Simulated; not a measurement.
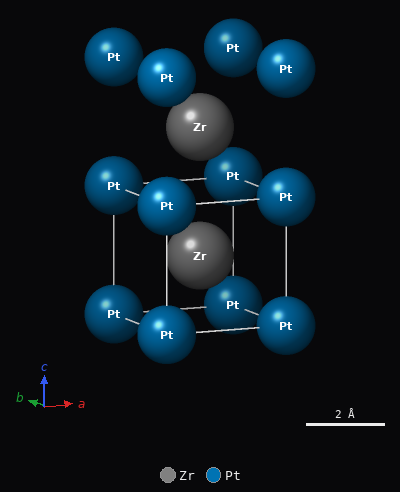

**Figure 1.** The input geometry (spheres-only view of the cell of the calculation, repeated 1 × 1 × 2, seen slightly off an axis).

## Single-point calculation of ZrPt

- system: ZrPt (2 atoms in the cell)
- method: DFT, PBEsol, plane waves, PAW, no spin polarisation

The structure derives from a Materials Project entry.

The input:
```yaml
crystal:
  lattice:
    - [3.360111, 0.0, 0.0]
    - [0.0, 3.360111, 0.0]
    - [0.0, 0.0, 3.360111]
  atoms:
    - { symbol: Zr, position: [0.5, 0.5, 0.5] }
    - { symbol: Pt, position: [0.0, 0.0, 0.0] }
kpoints:
  mp_grid: { grid: [10, 10, 10] }
  band_path:
    path:
      - [0.0, 0.0, 0.0]
      - [0.0, 0.5, 0.0]
      - [0.5, 0.5, 0.0]
      - [0.0, 0.0, 0.0]
      - [0.5, 0.5, 0.5]
      - [0.0, 0.5, 0.0]
      - [0.5, 0.5, 0.5]
      - [0.5, 0.5, 0.0]
    npoints: 5
scf:
  occupations: { method: fermi_dirac, width: 0.05 }
hamiltonian:
  xc: pbesol
  pseudopotentials: { kind: paw }
output:
  forces: true
  stress: true
  eigenvalues: true
  efg: { contact_densities: true }
  write_density: true
  write_potential: true
  elf: true
  volumetric_format: npy
basis:
  ecutrho_ratio: 6
```

Hardware: 1 thread of an x86-64 CPU, shared host.

Command:
```bash
dft run input.yaml --threads 1 --pin off --max-ram 2048MiB --backend cpu --events-out ev --progress --plain --runs-dir out
```

What the program printed:
```
Zr, Pt: output.efg is read without spin–orbit coupling, which moves field gradients at and beside such atoms by some per cent and up to a factor of two; PAW files take it under magnetization.noncollinear and magnetization.spin_orbit
Engine: dft, x86_64-unknown-linux-gnu
Pseudopotentials: kind: paw
Pseudopotential: Zr, paw, valence charge 12, recommended cutoff 420 eV (normal), Zr.paw
Pseudopotential: Pt, paw, valence charge 18, recommended cutoff 420 eV (normal), Pt.paw
Functional definition: PBEsol
  exchange = pbesol_x
  correlation = pbesol_c
Crystal: 2 atoms, lattice volume = 37.937 Å³
Basis set: ecut = 420 eV, 739 PW (Γ), exchange–correlation on 60×60×60 points (8 copies of the dense FFT grid, shifted against one another)
Bands: 19, of which v1, the nominal top of the filled ones, is band 15 counted from 1 (14 counted from 0)
Symmetry: 48 space group operations
Space group: Pm-3m (ITA 221), of the structure as read, at distance tolerance 3.4e-5 Å
k-points: 56 of 1000
Non-local potential: Zr, projectors of the file, l = 0: 3, l = 1: 2, l = 2: 2, l = 3: 2
Non-local potential: Pt, projectors of the file, l = 0: 3, l = 1: 2, l = 2: 2, l = 3: 1
PAW form: soft (Blöchl's): semilocal exchange-correlation on the pseudo side does not see the compensation charge
PAW frozen core: Zr, regenerated for the run's functional, and the local potential with it (the file was generated under x = pbe(κ = 0.804, μ = 0.2195149727645171), c = pbe(β = 0.06672455060314922))
PAW frozen core: Pt, regenerated for the run's functional, and the local potential with it (the file was generated under x = pbe(κ = 0.804, μ = 0.2195149727645171), c = pbe(β = 0.06672455060314922))
PAW one-centre angular grid: Zr, 590 points (default); XC on 64 Gauss nodes
PAW one-centre angular grid: Pt, 590 points (default); XC on 64 Gauss nodes
Initial density: superposition of atomic densities (neutral atoms: chi_scale 0, normalization atom), corrected by the library's trained network
Initial wavefunctions: pseudopotential atomic-orbital guess
Functional: x = pbesol(κ = 0.804, μ = 0.12345679012345678), c = pbesol(β = 0.046)
SCF iter   1: F=—  HF=-16514.265204 eV  |F-HF|=—  |Δ(HF+E_count)|=         —  Δρ=5.16e-3  dr2=9.55e-3  ethr=1.77e-3  ⟨swp⟩=4.4  Hψ=4243  notcnv=0
preconditioner: auto → none  [metal: Δε(μ)=0.060 eV  Ē_g=5.463 eV  σ=0.050 eV  W_gap=0.29  n_scr=6 (ndim 8)  ℏωp=22.6 eV  f_vac=0.000  D(μ)=1.76/eV (n_scr^D=18)  sad-step TF]
SCF iter   2: F=—  HF=-16514.263872 eV  |F-HF|=—  |Δ(HF+E_count)|=   1.33e-3  Δρ=2.85e-3  dr2=2.91e-3  ethr=3.18e-5  ⟨swp⟩=2.2  Hψ=1769  notcnv=0
SCF iter   3: F=—  HF=-16514.262821 eV  |F-HF|=—  |Δ(HF+E_count)|=   1.05e-3  Δρ=2.98e-4  dr2=2.33e-5  ethr=9.68e-6  ⟨swp⟩=2.1  Hψ=1645  notcnv=0
SCF iter   4: F=—  HF=-16514.262823 eV  |F-HF|=—  |Δ(HF+E_count)|=   2.05e-6  Δρ=5.37e-5  dr2=1.19e-6  ethr=7.78e-8  ⟨swp⟩=2.1  Hψ=1494  notcnv=0
iter 5 did not close the SCF: its close was put off for the readings that it lacked (scf_convergence_deferred on its scf_iter line)
SCF iter   5: F=-16514.262823 eV  HF=-16514.262824 eV  |F-HF|=2.62e-8  |Δ(HF+E_count)|=   5.01e-8  Δρ=1.07e-5  dr2=3.87e-8  ethr=3.98e-9  ⟨swp⟩=2.5  Hψ=1720  notcnv=0
SCF iter   6: F=-16514.262824 eV  HF=-16514.262824 eV  |F-HF|=1.82e-11  |Δ(HF+E_count)|=   7.07e-9  Δρ=1.06e-6  dr2=1.21e-10  ethr=1.29e-10  ⟨swp⟩=5.1  Hψ=6023  notcnv=0
SCF 1 converged in 6 iterations: F = -16514.262824 eV  dr2 = 1.21e-10
  greatest PAW one-centre occupation: 1.000 electrons in one spin orbital (limit 2), on the Pt atom at site 1 (counted from 0), in its partial waves of l = 0
NSCF: frozen V_eff on 36 k-points
SCF converged after 6 iterations
Free energy (F): -16514.262824 eV
Harris-Foulkes:  -16514.262824 eV  (|F-HF|=1.82e-11)
Internal energy: -16514.247862 eV  (E = F + TS)
E sigma→0 (E₀):  -16514.255343 eV
Entropy (-TS):   -0.014961 eV (-7.481 meV/atom)
Fermi energy:    18.081126 eV
--- Per-component energies (eV) ---
  E_band       = -284.411233
  E_kinetic    = 970.354138
  E_local      = -2414.430233  (includes V_loc(G=0)·N_el)
  E_nonlocal   = 282.711182
  E_hartree    = 871.956375
  E_xc         = -421.353022
  E_vxc        = -493.419001  (∫ρ·V_xc dr)
  E_paw        = -12216.378289  (= ΣΔE_a)
  E_vpaw       = -373.540036  (= ΣTr[D̂ρ^β])
  E_aug_tail   = 0.000066  (compensation charges beyond the density's cutoff)
  E_ewald      = -3587.560781
  E_core_change = 0.452702  (= ΣΔE_core)
  E_smearing   = -0.014961  (= −TS)
  E_closure    = 0.000000  (closes the sum)
  Σ components = -16514.262824   (vs F -16514.262824, Δ=0.00e0)
--- Forces (eV/Å), atoms counted from 1 ---
  atom   1  Zr     0.00000000    -0.00000000     0.00000000
  atom   2  Pt    -0.00000000     0.00000000    -0.00000000
  max |Σ_I F_I| component: 3.64e-29 eV/Å
--- Stress (GPa, compression-positive) ---
       -6.897311       0.000000       0.000000
        0.000000      -6.897311      -0.000000
        0.000000       0.000000      -6.897311
  P = ⅓ Tr σ = -6.8973 GPa (-68.973 kbar)
--- PAW observables at the nuclei: V_zz in 10²¹ V/m², potentials from the cell's mean, atoms counted from 1 ---
  atom   1  Zr V_zz =    +0.000000   η = 0.0000   by run symmetry: forbidden
            electrostatic potential = -5933.139620 V   contact ρ = 489723.060124 e/Å³
  atom   2  Pt V_zz =    +0.000000   η = 0.0000   by run symmetry: forbidden
            electrostatic potential = -16121.516449 V   contact ρ = 12069575.626579 e/Å³
--- Band table (eV; the first three rows and the last of 56) ---
  k-point 0: bands = ["-80.6301", "-34.7932", "-34.7932", "-34.7932", "-31.2940", "-9.1702", "-9.1702", "-9.1702", "9.9805", "12.6634", "12.6634", "14.9747", "14.9747", "14.9747", "18.8920", "18.8920", "21.8598", "21.8598", "21.8598"]
  k-point 1: bands = ["-80.6301", "-34.7962", "-34.7929", "-34.7929", "-31.2905", "-9.2067", "-9.1683", "-9.1683", "10.1708", "12.7395", "12.7917", "14.9533", "14.9533", "15.0137", "18.7202", "18.9478", "21.2539", "21.2539", "21.7627"]
  k-point 2: bands = ["-80.6300", "-34.8042", "-34.7924", "-34.7924", "-31.2815", "-9.3011", "-9.1635", "-9.1635", "10.7157", "12.9569", "13.1367", "14.9024", "14.9024", "15.1198", "18.2616", "18.9798", "20.2403", "20.2403", "21.5082"]
  k-point 55: bands = ["-80.6286", "-34.8146", "-34.8146", "-34.8146", "-31.2137", "-9.4507", "-9.4507", "-9.4507", "13.9875", "13.9875", "13.9875", "15.6910", "15.6910", "15.6910", "16.3465", "16.3465", "20.0019", "22.3778", "22.3778"]
```

File rho_z.tsv:
```
# z_ang	rho[e/angstrom^3]
# format = dft-planar-average/11
# lattice	3.360111000	0.000000000	0.000000000
# lattice	0.000000000	3.360111000	0.000000000
# lattice	0.000000000	0.000000000	3.360111000
# sites	2
# site	40	1.680055500	1.680055500	1.680055500
# site	78	0.000000000	0.000000000	0.000000000
0.000000	1.453663e0
0.112004	1.411897e0
0.224007	1.293627e0
0.336011	1.118413e0
0.448015	9.150285e-1
0.560018	7.171432e-1
0.672022	5.570252e-1
0.784026	4.579620e-1
0.896030	4.282910e-1
1.008033	4.593226e-1
1.120037	5.312191e-1
1.232041	6.198745e-1
1.344044	6.996800e-1
1.456048	7.532750e-1
1.568052	7.792122e-1
1.680055	7.860545e-1
1.792059	7.792122e-1
1.904063	7.532750e-1
2.016067	6.996800e-1
2.128070	6.198745e-1
2.240074	5.312191e-1
2.352078	4.593226e-1
2.464081	4.282910e-1
2.576085	4.579620e-1
2.688089	5.570252e-1
2.800092	7.171432e-1
2.912096	9.150285e-1
3.024100	1.118413e0
3.136104	1.293627e0
3.248107	1.411897e0
```

File v_z.tsv:
```
# z_ang	v_es[eV]	v_tot[eV]
# format = dft-planar-average/11
# xc	pbesol
# density_cutoff_ev	2520
# datasets	Zr=:simpson_from_first_knot:soft:shift=-755746	Pt=:simpson_from_first_knot:soft:shift=-937721
# lattice	3.360111000	0.000000000	0.000000000
# lattice	0.000000000	3.360111000	0.000000000
# lattice	0.000000000	0.000000000	3.360111000
# sites	2
# site	40	1.680055500	1.680055500	1.680055500
# site	78	0.000000000	0.000000000	0.000000000
0.000000	4.476612e0	-9.378325e0
0.112004	4.731324e0	-9.053092e0
0.224007	5.469809e0	-8.105588e0
0.336011	6.617729e0	-6.618573e0
0.448015	8.051084e0	-4.739885e0
0.560018	9.588965e0	-2.728498e0
0.672022	1.097699e1	-9.451159e-1
0.784026	1.188426e1	2.131124e-1
0.896030	1.196599e1	3.843846e-1
1.008033	1.111318e1	-5.224665e-1
1.120037	9.616173e0	-2.181108e0
1.232041	7.896070e0	-4.112886e0
1.344044	6.263669e0	-5.947693e0
1.456048	4.939116e0	-7.428161e0
1.568052	4.077435e0	-8.384848e0
1.680055	3.778271e0	-8.716268e0
1.792059	4.077435e0	-8.384848e0
1.904063	4.939116e0	-7.428161e0
2.016067	6.263669e0	-5.947693e0
2.128070	7.896070e0	-4.112886e0
2.240074	9.616173e0	-2.181108e0
2.352078	1.111318e1	-5.224665e-1
2.464081	1.196599e1	3.843846e-1
2.576085	1.188426e1	2.131124e-1
2.688089	1.097699e1	-9.451159e-1
2.800092	9.588965e0	-2.728498e0
2.912096	8.051084e0	-4.739885e0
3.024100	6.617729e0	-6.618573e0
3.136104	5.469809e0	-8.105588e0
3.248107	4.731324e0	-9.053092e0
```

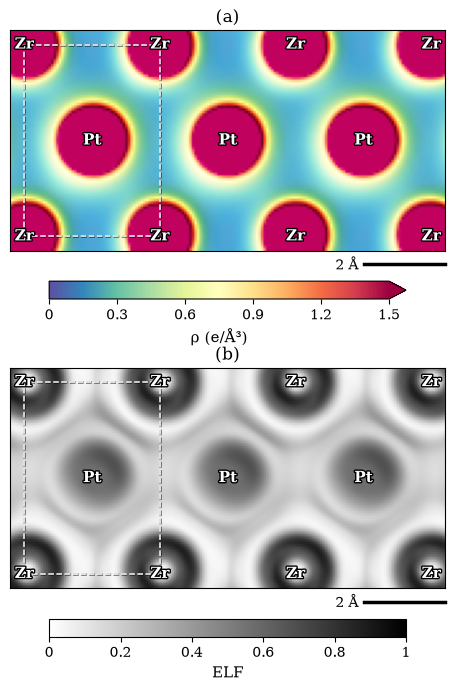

**Figure 2.** (a) valence pseudo-density; (b) ELF on the (011̄) plane of the conventional cell. The plane passes through Zr and Pt nuclei. Zr–Pt (2.91 Å): ρ at the midpoint is about 0.28 e/Å³; the ELF is about 0.30 at the midpoint; no localised pair between them. Away from the nuclei the density in this plane falls to 0.14 e/Å³ at its lowest. The strong features right at Zr and Pt lie inside the PAW spheres (semicore, d or f shells) and say nothing about bonding. Core electrons are frozen (PAW), so the fields are smoothed inside the atomic spheres.

Key numbers:

```tsv
quantity	value
outcome	converged
space group (tolerance 0.01 Å)	Pm-3m (221)
electrons treated	30
free energy	−16514.2628 eV
Fermi energy	18.081 eV
pressure	−6.90 GPa
largest force (length of the vector)	under 0.001 eV/Å
wall time	6.4 s
peak memory	0.48 GiB
```

Notes:

Settings chosen away from the usual ones: basis.ecutrho_ratio = 6. The program warns: the field gradients leave out spin–orbit coupling. Spin–orbit coupling is left out, which matters for Pt. The cell is under a tension of 6.9 GPa at this level, so it is not at its equilibrium volume.
